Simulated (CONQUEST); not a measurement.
## Run report: BN, converge calculation

The run: converge calculation of BN (4 atoms in the cell). Method and program: Kohn-Sham DFT of a periodic cell, PBE, PseudoDojo NC PBE, no spin polarisation (CONQUEST 1.3).

The structure derives from a Materials Project entry. It belongs to a series of runs on one base structure; here: grid_cutoff = 300.

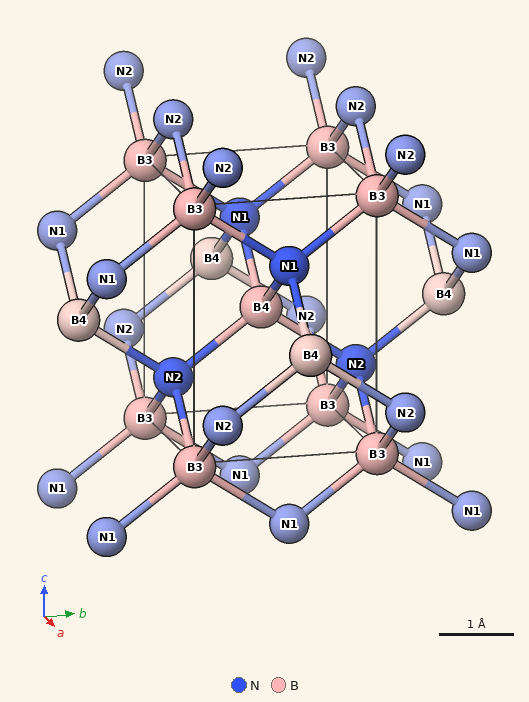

Fig. 1: The structure (ball-and-stick view of the cell of the calculation, seen slightly off an axis; neighbours outside the cell are drawn fainter; atoms are numbered from 1 in the order of the input).

Input:
```
IO.Title BN
IO.Coordinates coords.dat
IO.FractionalAtomicCoords T
IO.Iprint 2
IO.Iprint_init 1
General.NumberOfSpecies 2
General.PseudopotentialType hamann
AtomMove.TypeOfRun static
AtomMove.FullStress T
Grid.GridCutoff 300
DM.SolutionMethod diagon
Diag.MPMesh T
Diag.GammaCentred T
Diag.MPMeshX 8
Diag.MPMeshY 8
Diag.MPMeshZ 5
Diag.kT 0.00183747
minE.SCTolerance 1e-6
SC.MaxIters 100
IO.AtomChargeOutput T
%block ChemicalSpeciesLabel
1 14.010 N
2 10.810 B
%endblock
```

Machine: 1 thread of AMD EPYC (Zen 5), 16 GiB of memory available, shared host.

Launch command:
```bash
OMP_NUM_THREADS=1 Conquest
```

Log:
```
Simulation cell dimensions:     4.8452 a0 x     4.8452 a0 x     6.8522 a0

      Atomic coordinates (a0)
         Atom         X         Y         Z  Species
            1    0.0762    2.5088    5.0893        1
            2    2.4988    0.0862    1.6632        1
            3    0.1137    4.8317    6.7985        2
            4    2.5363    2.4091    3.3724        2

         Monkhorst-Pack mesh:   8 x   8 x   5 gamma-centred
        This calculation includes non-local pseudopotentials,
         with a maximum core radius of      6.81425162

    Job title: BN
    Job to be run: static calculation

    Ground state search:
      Support functions represented with PAO basis
      1:1 PAO to SF mapping
      Non-spin-polarised electrons
      Solving for the K matrix using diagonalisation
      Using Fermi-Dirac smearing

    Integration grid size:     40 x   40 x   60

    Integration grid spacing:  0.121 a0 x 0.121 a0 x 0.114 a0

    Number of species:  2
    --------------------------------------------------------
    |   #  mass (au)  Charge (e)  SF Rad (a0)  NSF  Label  |
    --------------------------------------------------------
    |   1     14.010       5.000        5.693    9  N      |
    |   2     10.810       3.000        7.026    9  B      |
    --------------------------------------------------------
          SCF tolerance:                 0.00000100
          SCF iterations:               100

    The functional used will be GGA PBE96

           radial cut-off to be used is taken to be max PAO cut-off radius for this species:    5.483972

           greatest ang. mom. for making density from PAOs:  2

           radial cut-off to be used is taken to be max PAO cut-off radius for this species:    6.814252

           greatest ang. mom. for making density from PAOs:  2
    Minimum blocs/proc is     1500. Maximum blocs/proc is     1500
    set_atom_dens: In set_atomic_density, electrons :      16.000000000000
 matrix_size & matrix_size_padH =           36          36

    Screened ion int: energy:     -17.774189136101 Ha

    new_SC_potl: Starting.  Tolerance:  0.10000E-05

    PulayMixSC: Starting Pulay mixing, A_up =  0.500 A_dn =  0.500
    PulayMixSC: Spin non-polarised calculation.
          Harris-Foulkes Energy            :       -26.763133724835932 Ha
          (TS=0 as O(N) or entropic contribution is negligible)
          DFT Total Energy                 :       -26.681326303246138 Ha
          Total number of electrons        :        15.999999999999988
    PulayMixSC: Pulay iteration     1 residual:              0.10880E-01
          Harris-Foulkes Energy            :       -26.727478367243208 Ha
          (TS=0 as O(N) or entropic contribution is negligible)
          DFT Total Energy                 :       -26.723716815867093 Ha
          Total number of electrons        :        15.999996124723877
    PulayMixSC: Pulay iteration     2 residual:              0.40737E-02
          Harris-Foulkes Energy            :       -26.725707861462062 Ha
          (TS=0 as O(N) or entropic contribution is negligible)
          DFT Total Energy                 :       -26.725550820059578 Ha
          Total number of electrons        :        15.999994142285075
    PulayMixSC: Pulay iteration     3 residual:              0.17758E-02
          Harris-Foulkes Energy            :       -26.725584312266385 Ha
          (TS=0 as O(N) or entropic contribution is negligible)
          DFT Total Energy                 :       -26.725583022302015 Ha
          Total number of electrons        :        15.999991943327249
    PulayMixSC: Pulay iteration     4 residual:              0.74706E-04
          Harris-Foulkes Energy            :       -26.725583372743440 Ha
          (TS=0 as O(N) or entropic contribution is negligible)
          DFT Total Energy                 :       -26.725583207093074 Ha
          Total number of electrons        :        15.999991976023768
    PulayMixSC: Pulay iteration     5 residual:              0.18566E-04
          Harris-Foulkes Energy            :       -26.725583285045722 Ha
          (TS=0 as O(N) or entropic contribution is negligible)
          DFT Total Energy                 :       -26.725583283540626 Ha
          Total number of electrons        :        15.999991986813759
    PulayMixSC: Pulay iteration     6 residual:              0.15032E-05
          Harris-Foulkes Energy            :       -26.725583284170245 Ha
          (TS=0 as O(N) or entropic contribution is negligible)
          DFT Total Energy                 :       -26.725583284166305 Ha
          Total number of electrons        :        15.999991986893059
    PulayMixSC: Pulay iteration     7 residual:              0.90837E-07
    PulayMixSC: Reached SCF tolerance of  0.90837E-07 after      7 iterations
      | Number of electrons      =        15.999992
      |* band energy as 2Tr[K.H] =        -9.474029526262083 Ha
      |  screened ion-ion energy =       -17.774189136100901 Ha
      |  Ha correction           =        -0.642592542481910 Ha
      |  XC correction           =         1.165227879151477 Ha
      |* Harris-Foulkes energy   =       -26.725583284170245 Ha
      |* DFT total energy        =       -26.725583284166305 Ha
      |  estimated accuracy      =        -0.000000000003940 Ha

    force: Forces on atoms (Ha/a0)
    force:  Atom   X              Y              Z
    force:     1   0.0105977459  -0.0292650617  -0.0038302424
    force:     2   0.0105977459  -0.0292650617  -0.0038302424
    force:     3  -0.0106697814   0.0291558225   0.0038399726
    force:     4  -0.0106697814   0.0291558225   0.0038399726

    force: Maximum force :        0.02926506(Ha/a0) on atom         2 in y direction
    force: Force Residual:        0.03132155 Ha/a0
    force: Total stress:        -11.50417160    -0.27157952    -1.74235178 GPa
                            -0.27157952   -13.72789080    -4.85021762
                            -1.74235178    -4.85021762   -12.91235266
    force: Average pressure:     12.71480502 GPa

    force: Finished force
    get_E_and_F: Change in energy during last step of electronic optimisation:  0.87548E-09

    BIBLIOGRAPHY: Please consider citing the following references in the conquest.bib file

    CONQUEST:         Bowler2002pt, Miyazaki2004, Nakata2020
    Basis:            Bowler2019
    DM:               Bowler:2006xr
    Pseudopotentials: Hamann2013, Bowler2019
    XC functional:    Perdew1996
```

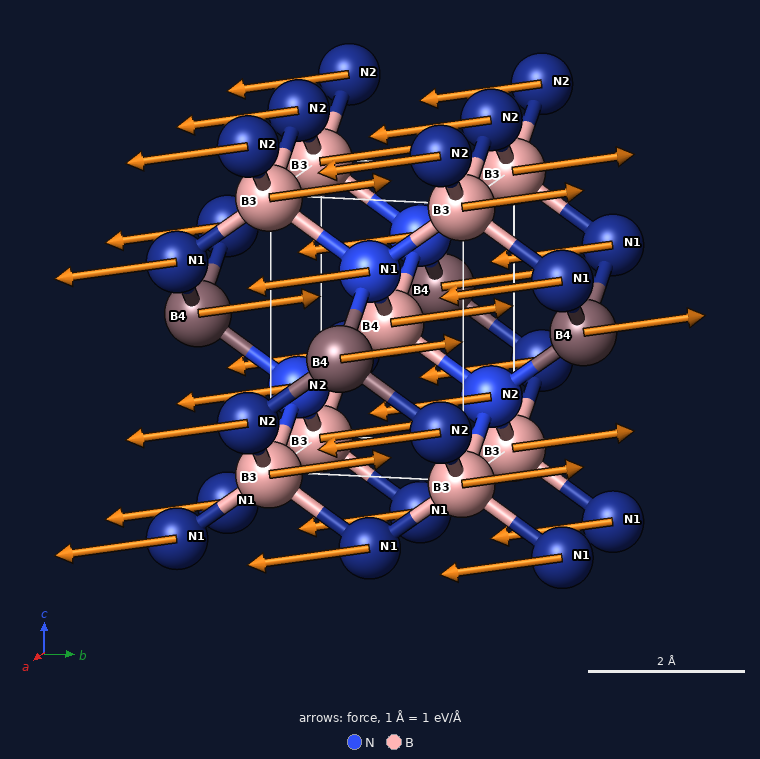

Fig. 2: Forces on the atoms as orange arrows (ball-and-stick view of the cell of the calculation, seen slightly off an axis; neighbours outside the cell are drawn fainter; atoms are numbered from 1 in the order of the input). The largest act on N1, N2 (1.61 eV/Å); B3, B4 (1.61 eV/Å). The geometry is not a stationary point of this energy.

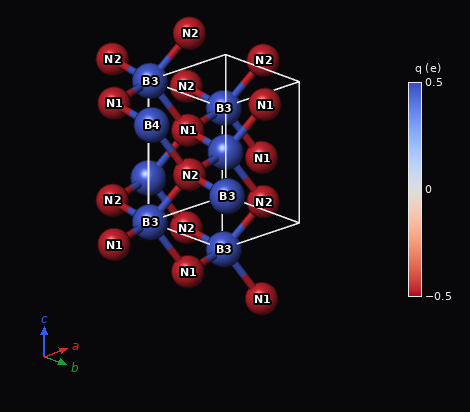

Fig. 3: Mulliken charges, as the colour of each atom (ball-and-stick view of the cell of the calculation, seen at an oblique angle; bonded neighbours outside the cell are drawn too; atoms are numbered from 1 in the order of the input). By element: N −0.47 and B +0.47 e.

Summary:

| quantity | value |
| --- | --- |
| outcome | converged |
| space group (tolerance 0.01 Å) | P1 (1) |
| electrons treated | 16 |
| free energy | −727.2402 eV |
| Fermi energy of the self-consistent step | −6.203 eV |
| gap on the k-point mesh | 4.24 eV |
| pressure | 12.71 GPa |
| largest force (length of the vector) | 1.613 eV/Å |
| wall time | 47 s |
| peak memory | 0.89 GiB |

Notes:

Points of doubt noted for this run: small atomic basis. The cell is under a pressure of 12.7 GPa at this level, so it is not at its equilibrium volume.
